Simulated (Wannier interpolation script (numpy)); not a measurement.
# How Nb turns charge current into spin current

Nb (space group Im3̄m, No. 229); a = 3.328 Å. PBE with spin–orbit coupling in Quantum ESPRESSO, Wannier interpolation from 6 × 6 × 6 to 132 × 132 × 132 k-points, with Fermi occupations at 300 K. In σ^z_xy the upper letter is the direction of the spin, the lower ones those of current and field. The unit, (ħ/e) S/cm, gives half the numbers of ħ/2e. In this cubic crystal one number holds for every such set of perpendicular axes, up to the sign.

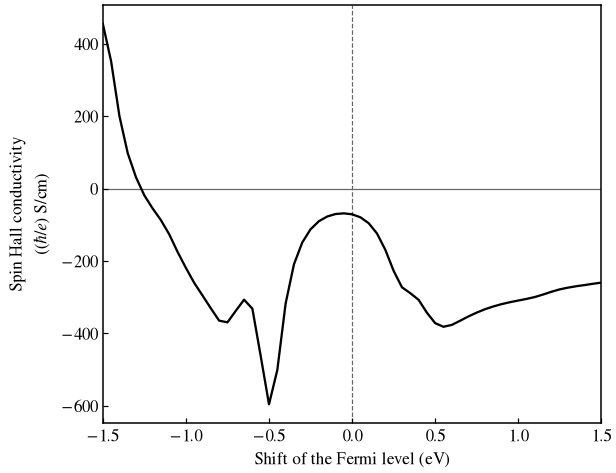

At the Fermi level the spin Hall conductivity is −71 (ħ/e) S/cm. A shift by up to 0.1 eV either way takes it anywhere between −96 and −68 (ħ/e) S/cm. The sign changes at about −1.25 eV. The curve lies farthest from zero at −0.50 eV, with −596 (ħ/e) S/cm. Other potentials or Wannier functions can move such values by a tenth or more. Small kinks in the curve can come from the finite mesh. Shifting the Fermi level leaves the bands as they are, which real doping does only roughly. The sum holds the intrinsic contribution only, without scattering.

Unless a measurement is named, the values are calculated.

Measured cost of this study's runs, whether or not they are used above (PBE, spin-orbit, Nb, 1 atom, cutoff 952.4 eV), on shared hosts:

| program | run | k-mesh | hardware | wall time |
| --- | --- | --- | --- | --- |
| Quantum ESPRESSO's pw.x | SCF | 9×9×9 | 4 MPI ranks of Arm Neoverse V2 | 7.6 s |
| Quantum ESPRESSO's pw.x | states at fixed density | 6×6×6 | 4 MPI ranks of Arm Neoverse V2 | 63 s |
| Wannier interpolation script | sums over meshes up to 132×132×132 | 6×6×6 | 4 threads of Arm Neoverse V2 | 26 s |

Each time is that of one step. Some steps read the files of earlier runs, which need not all be listed here.
